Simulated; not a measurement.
**Ga15CuP16 (charge +1): geometry relaxation (part 1 of 3)**

Ga15CuP16 (defect cell, 32 atoms in the cell, total charge +1), computed with DFT PBE, scalar-relativistic, plane waves, PAW, spin-polarised.

The structure derives from a Materials Project entry. It belongs to a series of runs on one base structure; here: Cu on a Ga site (a), charge +1, atoms relaxed at the host's cell, started again with a moment of 3 μB.

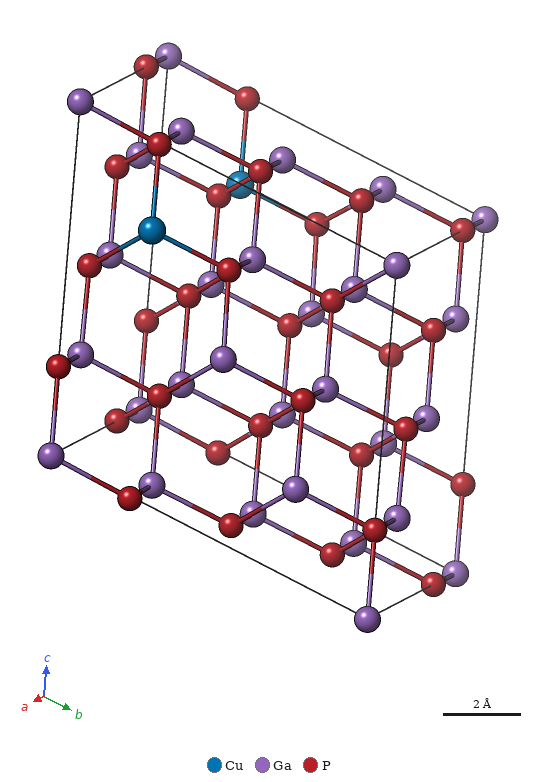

Figure 1. The starting structure (ball-and-stick view of the cell of the calculation, seen slightly off an axis). An atom can appear more than once, as a periodic image.

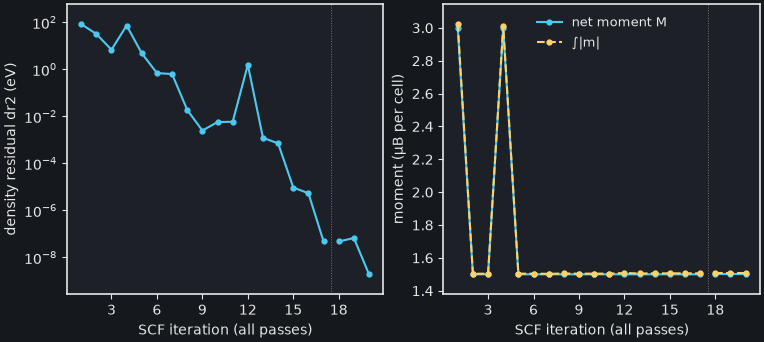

Figure 2. Convergence of the self-consistent field: density residual dr2 and magnetic moment against the SCF iteration. The dotted lines part the SCF passes of the relaxation: geometry steps, rejected trials and re-solves on a re-selected basis. The passes take 17 and 3 iterations. The net moment goes from 3.0 to 1.5 μB per cell.

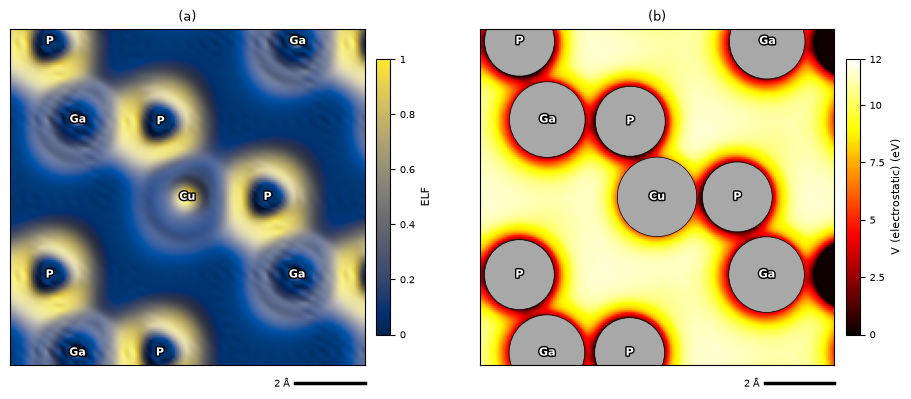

Figure 3. (a) ELF; (b) electrostatic potential energy of an electron on the (001) plane of the calculation cell. Grey discs, where drawn, cover atomic cores. Atoms in the plane: Cu, Ga and P. Cu–P (2.32 Å): the ELF is about 0.55 at the midpoint. Ga–P (2.40 Å): the ELF is about 0.75 at the midpoint. The strong features right at Cu and Ga lie inside the PAW spheres (semicore, d or f shells) and say nothing about bonding. Outside the cores the potential energy rises away from the atoms and is highest about 2.2 Å from the nearest atoms; outside the discs it spans about 10 eV, and its zero is arbitrary. In a PAW calculation such maps are meaningful between the atoms, not at the nuclei.

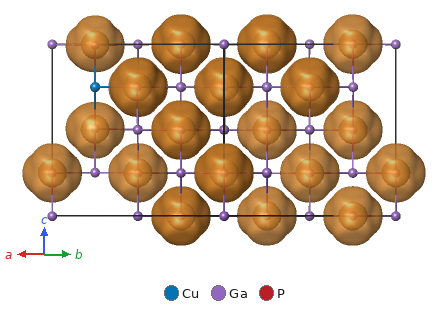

Figure 4. Isosurface of the ELF at 0.65 (orange), seen along [110]. Only the valence region is drawn (cores and ρ < 0.01 e/Å³ removed). Sticks mark near contacts. The outline is the calculation cell. Profiles from the grid: Cu–P (2.32 Å): the ELF is about 0.55 at the midpoint. Ga–P (2.38 Å): the ELF is about 0.75 at the midpoint.

The input that produced these results follows, with the program's output.

Input file
```yaml
crystal:
  lattice:
    - [-5.5051169764, 5.5051169764, -5.5051169764]
    - [5.5051169764, -5.5051169764, -5.5051169764]
    - [-5.5051169764, -5.5051169764, 5.5051169764]
  atoms:
    - { symbol: Cu, position: [0.0, 0.25, 0.75], spin: 3.0 }
    - { symbol: Ga, position: [0.7505517046, 0.25, 0.9983281968] }
    - { symbol: Ga, position: [0.5, 0.25, 0.25] }
    - { symbol: Ga, position: [0.2483281968, 0.0005517046, 0.75] }
    - { symbol: Ga, position: [0.2483281968, 0.25, 0.5005517046] }
    - { symbol: Ga, position: [1.0, 1.0005517046, 0.9983281968] }
    - { symbol: Ga, position: [0.7516718032, 0.0016718032, 0.2522235078] }
    - { symbol: Ga, position: [0.5, 0.75, 0.75] }
    - { symbol: Ga, position: [0.5022235078, 0.0016718032, 0.5016718032] }
    - { symbol: Ga, position: [0.2494482954, 0.7477764922, 0.9994482954] }
    - { symbol: Ga, position: [0.0, 0.75, 0.25] }
    - { symbol: Ga, position: [0.7505517046, 0.4983281968, 0.75] }
    - { symbol: Ga, position: [0.7516718032, 0.7522235078, 0.5016718032] }
    - { symbol: Ga, position: [0.4977764922, 0.4994482954, 0.9994482954] }
    - { symbol: Ga, position: [0.2494482954, 0.4994482954, 0.2477764922] }
    - { symbol: Ga, position: [0.0, 0.4983281968, 0.5005517046] }
    - { symbol: P, position: [0.0, 0.4928492263, 0.75] }
    - { symbol: P, position: [0.7496497078, 0.4996349721, -0.0003650279] }
    - { symbol: P, position: [0.4999852644, 0.5003502922, 0.2499852644] }
    - { symbol: P, position: [0.2428492263, 0.25, 0.75] }
    - { symbol: P, position: [0.2496349721, 0.4996349721, 0.4996497078] }
    - { symbol: P, position: [0.0, 0.25, -0.0071507737] }
    - { symbol: P, position: [0.7503650279, 0.25, 0.2500147356] }
    - { symbol: P, position: [0.5000147356, 0.0003650279, 0.75] }
    - { symbol: P, position: [0.5000147356, 0.25, 0.5003650279] }
    - { symbol: P, position: [0.2496349721, -0.0003502922, -0.0003650279] }
    - { symbol: P, position: [0.0, 0.0003650279, 0.2500147356] }
    - { symbol: P, position: [0.7503650279, 0.7500147356, 0.75] }
    - { symbol: P, position: [0.7571507737, 0.0071507737, 0.5071507737] }
    - { symbol: P, position: [0.4999852644, 0.7499852644, 0.0003502922] }
    - { symbol: P, position: [0.2503502922, 0.7499852644, 0.2499852644] }
    - { symbol: P, position: [0.0, 0.7500147356, 0.5003650279] }
  host:
    lattice:
      - [0.0, 2.7525584882, 2.7525584882]
      - [2.7525584882, 0.0, 2.7525584882]
      - [2.7525584882, 2.7525584882, 0.0]
    atoms:
      - { symbol: Ga, position: [0.0, 0.0, 0.0] }
      - { symbol: P, position: [0.25, 0.25, 0.25] }
total_charge: 1
basis:
  ecutwfc: 420
  xc_grid: 2
kpoints:
  mp_grid: { grid: [2, 2, 2], shift: [0.5, 0.5, 0.5] }
hamiltonian:
  xc: pbe
scf:
  occupations: { method: gaussian, width: 0.01 }
output:
  forces: true
  stress: false
  eigenvalues: true
  populations: true
  charged_corrections:
    defect_position: [0.0, 0.25, 0.75]
    epsilon: [[12.8535, 0.0, 0.0], [0.0, 12.8535, 0.0], [0.0, 0.0, 12.8535]]
  write_density: true
  write_potential: true
  elf: true
  volumetric_format: npy
magnetization:
  spin_polarized: true
relax:
  adjacent_minimum: "off"
  f_tol: 0.025
  max_steps: 45
```

Command:
```bash
dft run input.yaml --threads 4 --pin off --max-ram 10240MiB --backend cpu --events-out ev --progress --plain --runs-dir out
```

Output
```
Engine: dft, x86_64-unknown-linux-gnu
Pseudopotentials: kind: paw
Pseudopotential: Cu, paw, valence charge 19, recommended cutoff 420 eV (normal), Cu.paw
Pseudopotential: Ga, paw, valence charge 13, recommended cutoff 420 eV (normal), Ga.paw
Pseudopotential: P, paw, valence charge 5, recommended cutoff 420 eV (normal), P.paw
Functional definition: PBE
  parameter kappa = 0.804
  parameter beta = 0.06672455060314922
  exchange = pbe_x(kappa = kappa, mu = beta*pi^2/3)
  correlation = pbe_c(beta = beta)
Crystal: 32 atoms, lattice volume = 667.359 Å³
Basis set: ecut = 420 eV, 13067 PW (Γ), exchange–correlation on 128×128×128 points (8 copies of the dense FFT grid, shifted against one another)
Bands: 180, of which v1, the nominal top of the filled ones, is band 147 counted from 1 (146 counted from 0)
Symmetry: 24 space group operations
Space group: I-43m (ITA 217), of the structure as read, at distance tolerance 8.7e-5 Å
Magnetic group: BNS 217.78 (UNI 1580), of the structure as read, at distance tolerance 8.7e-5 Å
k-points: 2 of 8 (time reversal used)
Non-local potential: Cu, projectors of the file, l = 0: 3, l = 1: 2, l = 2: 3, l = 3: 1
Non-local potential: Ga, projectors of the file, l = 0: 2, l = 1: 2, l = 2: 3, l = 3: 1
Non-local potential: P, projectors of the file, l = 0: 2, l = 1: 2, l = 2: 2
PAW form: soft (Blöchl's): semilocal exchange-correlation on the pseudo side does not see the compensation charge
PAW one-centre angular grid: Cu, 590 points (default); XC on 64 Gauss nodes
PAW one-centre angular grid: Ga, 590 points (default); XC on 64 Gauss nodes
PAW one-centre angular grid: P, 110 points (default); XC on 64 Gauss nodes
Initial density: superposition of atomic densities (chi_scale 0.1, normalization cell)
Starting moments: Σ|m| = 3 μB on 1 of 32 sites
Initial wavefunctions: pseudopotential atomic-orbital guess
Functional: x = pbe(κ = 0.804, μ = 0.2195149727645171), c = pbe(β = 0.06672455060314922)
SCF iter   1: F=—  HF=-75485.275545 eV  |F-HF|=—  |Δ(HF+E_count)|=         —  Δρ=6.41e-2 (↑6.41e-2 ↓5.11e-2)  dr2=8.36e1  dr2_m=4.49e-1  M=3.000 μB ∫|m|=3.023 μB  β_m=0.30  ethr=3.10e-3  ⟨swp⟩=7.8  Hψ=2854  notcnv=0  defer=3
preconditioner: auto → Resta (q_TF=auto, 2.379 Å⁻¹)  ε∞=4.3  [insulator: Δε(μ)=0.334 eV  Ē_g=13.302 eV  σ=0.010 eV  W_gap=1.00  n_scr=140 (ndim 8)  ℏωp=24.3 eV  f_vac=0.000  D(μ)=0.00/eV (n_scr^D=0)  ε∞_Penn≈4.3]
spin=Collinear: Resta preconditioning applied to the charge; magnetization (m = ρ↑ − ρ↓) channel mixes plain (no charge-response kernel on spin).
SCF iter   2: F=—  HF=-75486.322019 eV  |F-HF|=—  |Δ(HF+E_count)|=    1.05e0  Δρ=8.92e-2 (↑2.39e-2 ↓8.92e-2)  dr2=3.18e1  dr2_m=1.67e1  M=1.500 μB ∫|m|=1.503 μB  β_m=0.30  ethr=3.10e-3  ⟨swp⟩=4.0  Hψ=1818  notcnv=0  defer=113
SCF iter   3: F=—  HF=-75479.757510 eV  |F-HF|=—  |Δ(HF+E_count)|=    6.56e0  Δρ=4.60e-2 (↑2.49e-2 ↓4.60e-2)  dr2=6.79e0  dr2_m=6.56e0  M=1.500 μB ∫|m|=1.504 μB  β_m=0.30  ethr=3.10e-3  ⟨swp⟩=3.0  Hψ=1642  notcnv=0  defer=108
SCF iter   4: F=—  HF=-75483.509423 eV  |F-HF|=—  |Δ(HF+E_count)|=    3.75e0  Δρ=6.82e-2 (↑4.31e-2 ↓6.82e-2)  dr2=7.27e1  dr2_m=1.02e0  M=3.000 μB ∫|m|=3.012 μB  β_m=1.00  ethr=2.32e-3  ⟨swp⟩=3.8  Hψ=1513  notcnv=0  defer=110
SCF iter   5: F=—  HF=-75479.063723 eV  |F-HF|=—  |Δ(HF+E_count)|=    4.45e0  Δρ=5.08e-2 (↑2.37e-2 ↓5.08e-2)  dr2=4.78e0  dr2_m=8.44e0  M=1.500 μB ∫|m|=1.504 μB  β_m=0.30  ethr=2.32e-3  ⟨swp⟩=3.5  Hψ=1596  notcnv=0  defer=113
SCF iter   6: F=—  HF=-75478.989339 eV  |F-HF|=—  |Δ(HF+E_count)|=   7.44e-2  Δρ=2.92e-2 (↑1.95e-2 ↓2.92e-2)  dr2=6.92e-1  dr2_m=3.63e0  M=1.500 μB ∫|m|=1.504 μB  β_m=0.30  ethr=1.63e-3  ⟨swp⟩=2.2  Hψ=1005  notcnv=0  defer=108
SCF iter   7: F=—  HF=-75479.182630 eV  |F-HF|=—  |Δ(HF+E_count)|=   1.93e-1  Δρ=2.28e-2 (↑1.30e-2 ↓2.28e-2)  dr2=6.25e-1  dr2_m=1.95e0  M=1.500 μB ∫|m|=1.503 μB  β_m=0.30  ethr=2.36e-4  ⟨swp⟩=2.2  Hψ=857  notcnv=0  defer=108
SCF iter   8: F=—  HF=-75479.218904 eV  |F-HF|=—  |Δ(HF+E_count)|=   3.63e-2  Δρ=1.23e-2 (↑1.23e-2 ↓1.03e-2)  dr2=1.87e-2  dr2_m=7.83e-1  M=1.500 μB ∫|m|=1.505 μB  β_m=0.30  ethr=2.13e-4  ⟨swp⟩=2.8  Hψ=1013  notcnv=0  defer=108
SCF iter   9: F=—  HF=-75479.265732 eV  |F-HF|=—  |Δ(HF+E_count)|=   4.68e-2  Δρ=9.04e-3 (↑8.57e-3 ↓9.04e-3)  dr2=2.48e-3  dr2_m=4.74e-1  M=1.500 μB ∫|m|=1.504 μB  β_m=0.30  ethr=6.37e-6  ⟨swp⟩=2.8  Hψ=1542  notcnv=0  defer=108
SCF iter  10: F=—  HF=-75479.293465 eV  |F-HF|=—  |Δ(HF+E_count)|=   2.77e-2  Δρ=6.89e-3 (↑6.89e-3 ↓5.83e-3)  dr2=5.68e-3  dr2_m=2.47e-1  M=1.500 μB ∫|m|=1.504 μB  β_m=0.30  ethr=8.45e-7  ⟨swp⟩=3.0  Hψ=1296  notcnv=0  defer=108
Mixer restart at iter 10: flushing history
spin-set hold released at iteration 10 (site moments contracting): the magnetisation degrees of freedom join the quasi-Newton model from the next iteration; the mixer history was flushed
SCF iter  11: F=—  HF=-75479.308305 eV  |F-HF|=—  |Δ(HF+E_count)|=   1.48e-2  Δρ=5.53e-3 (↑4.59e-3 ↓5.53e-3)  dr2=5.87e-3  dr2_m=1.57e-1  M=1.500 μB ∫|m|=1.504 μB  β_m=0.65  ethr=8.45e-7  ⟨swp⟩=2.0  Hψ=1219  notcnv=0  defer=108
SCF iter  12: F=—  HF=-75479.475436 eV  |F-HF|=—  |Δ(HF+E_count)|=   1.67e-1  Δρ=9.81e-3 (↑6.89e-3 ↓9.81e-3)  dr2=1.55e0  dr2_m=1.34e-2  M=1.500 μB ∫|m|=1.508 μB  β_m=0.33  ethr=8.45e-7  ⟨swp⟩=4.8  Hψ=2049  notcnv=0  defer=108  recentre
SCF iter  13: F=—  HF=-75479.326583 eV  |F-HF|=—  |Δ(HF+E_count)|=   1.49e-1  Δρ=1.27e-3 (↑8.63e-4 ↓1.27e-3)  dr2=1.22e-3  dr2_m=6.92e-3  M=1.500 μB ∫|m|=1.505 μB  β_m=0.63  ethr=8.45e-7  ⟨swp⟩=4.8  Hψ=2090  notcnv=0  defer=108
SCF iter  14: F=—  HF=-75479.327487 eV  |F-HF|=—  |Δ(HF+E_count)|=   9.04e-4  Δρ=2.15e-4 (↑1.34e-4 ↓2.15e-4)  dr2=7.05e-4  dr2_m=1.77e-5  M=1.500 μB ∫|m|=1.506 μB  β_m=0.73  ethr=4.17e-7  ⟨swp⟩=2.0  Hψ=1204  notcnv=0  defer=108
SCF iter  15: F=—  HF=-75479.327444 eV  |F-HF|=—  |Δ(HF+E_count)|=   4.30e-5  Δρ=2.57e-5 (↑2.57e-5 ↓2.37e-5)  dr2=9.39e-6  dr2_m=5.67e-7  M=1.500 μB ∫|m|=1.506 μB  β_m=0.83  ethr=5.33e-9  ⟨swp⟩=18.5  Hψ=7052  notcnv=0
SCF iter  16: F=—  HF=-75479.327445 eV  |F-HF|=—  |Δ(HF+E_count)|=   1.53e-6  Δρ=2.00e-5 (↑1.08e-5 ↓2.00e-5)  dr2=5.34e-6  dr2_m=1.61e-7  M=1.500 μB ∫|m|=1.506 μB  β_m=0.91  ethr=3.20e-9  ⟨swp⟩=10.5  Hψ=5189  notcnv=0
SCF iter  17: F=-75479.327445 eV  HF=-75479.327445 eV  |F-HF|=6.74e-8  |Δ(HF+E_count)|=   4.04e-7  Δρ=1.64e-6 (↑9.91e-7 ↓1.64e-6)  dr2=4.76e-8  dr2_m=1.14e-9  M=1.500 μB ∫|m|=1.506 μB  ethr=1.82e-9  ⟨swp⟩=10.5  Hψ=4642  notcnv=0
SCF 1 converged in 17 iterations: F = -75479.327445 eV  dr2 = 4.76e-8
  greatest PAW one-centre occupation: 1.000 electrons in one spin orbital (limit 2), on the Cu atom at site 0 (counted from 0), in its partial waves of l = 0
relax step   1: F+E_penalty+E_count = -75479.32744481 eV  Δ(F+E_penalty+E_count) = +0.000e0 eV  max|allowed force component| = 3.186e-3 eV/Å  Δτ_max = 0.0000 Å  (17 SCF iters, dr2 threshold 1.56e-5 eV, accepted)
Initial density: handed on by an earlier stage of this run
Starting moments: Σ|m| = 3 μB on 1 of 32 sites; this step starts from the density that it was given
Initial wavefunctions: those handed on with the density
iter 1 solved again at ethr=1.61e-11 eV; its pass at ethr=3.10e-3 eV (dr2=4.73e-8 eV) is discarded
```

A run of the PBE relaxation behind this (32 atoms in its input) needed 1.7 min (wall time) on 4 threads of Arm Neoverse V1, with a peak memory of 2.4 GiB. The machine was shared, so the time is rough. The program was a development build.
